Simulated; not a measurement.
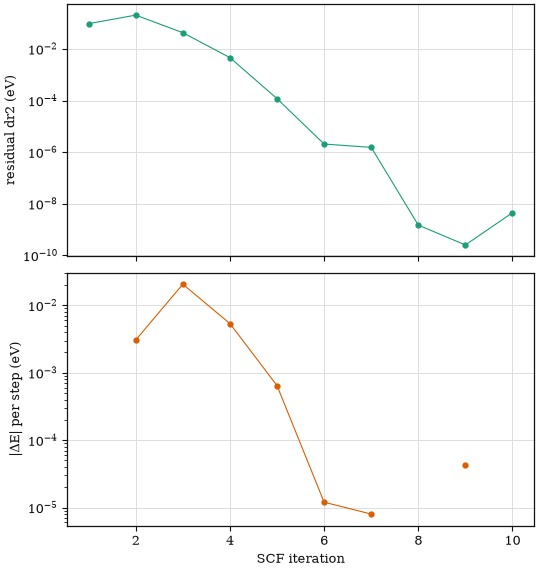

The plot shows the SCF iterations of a calculation: density residual dr2, step-to-step change of the Harris–Foulkes energy. Energy differences below 3 × 10⁻⁶ eV aren't drawn. The starting density is a sum of atomic densities corrected by a trained network.

CuPO4 (6 atoms in the cell), run with an electronic-structure code.

```
crystal:
  lattice:
    - [-2.7565860465, 2.7565860465, 2.3380779897]
    - [2.7565860465, -2.7565860465, 2.3380779897]
    - [2.7565860465, 2.7565860465, -2.3380779897]
  atoms:
    - { symbol: Cu, position: [0.0, 0.0, 0.0] }
    - { symbol: P, position: [0.75, 0.25, 0.5] }
    - { symbol: O, position: [0.3669787254, 0.9398988124, 0.1833016364] }
    - { symbol: O, position: [0.816322911, 0.6330212746, 0.572920087] }
    - { symbol: O, position: [0.756597176, 0.183677089, 0.8166983636] }
    - { symbol: O, position: [0.0601011876, 0.243402824, 0.427079913] }
kpoints:
  mp_grid: { grid: [6, 6, 6] }
hamiltonian:
  xc: pbesol
scf:
  occupations: { method: cold, width: 0.05 }
  n_extra_bands: 5
output:
  forces: true
  stress: true
  eigenvalues: true
```

Command:
```bash
dft run input.yaml --threads 4 --pin off --max-ram 4608MiB --backend cpu --events-out ev --progress --plain --runs-dir out
```

Question: Did the calculation converge?

Answer: It converged, after 10 iterations. The residual falls unevenly and jumps up by a factor of two or more twice on the way down, most sharply at step 10 (by a factor of about 20).

Cost: the run behind this (6 atoms in its input) took 7.2 s of wall time on 4 threads of Intel Xeon at 2.5 GHz (Skylake/Cascade Lake), with a peak memory of 0.4 GiB. The host was shared, so the time is rough. The program was a development build.
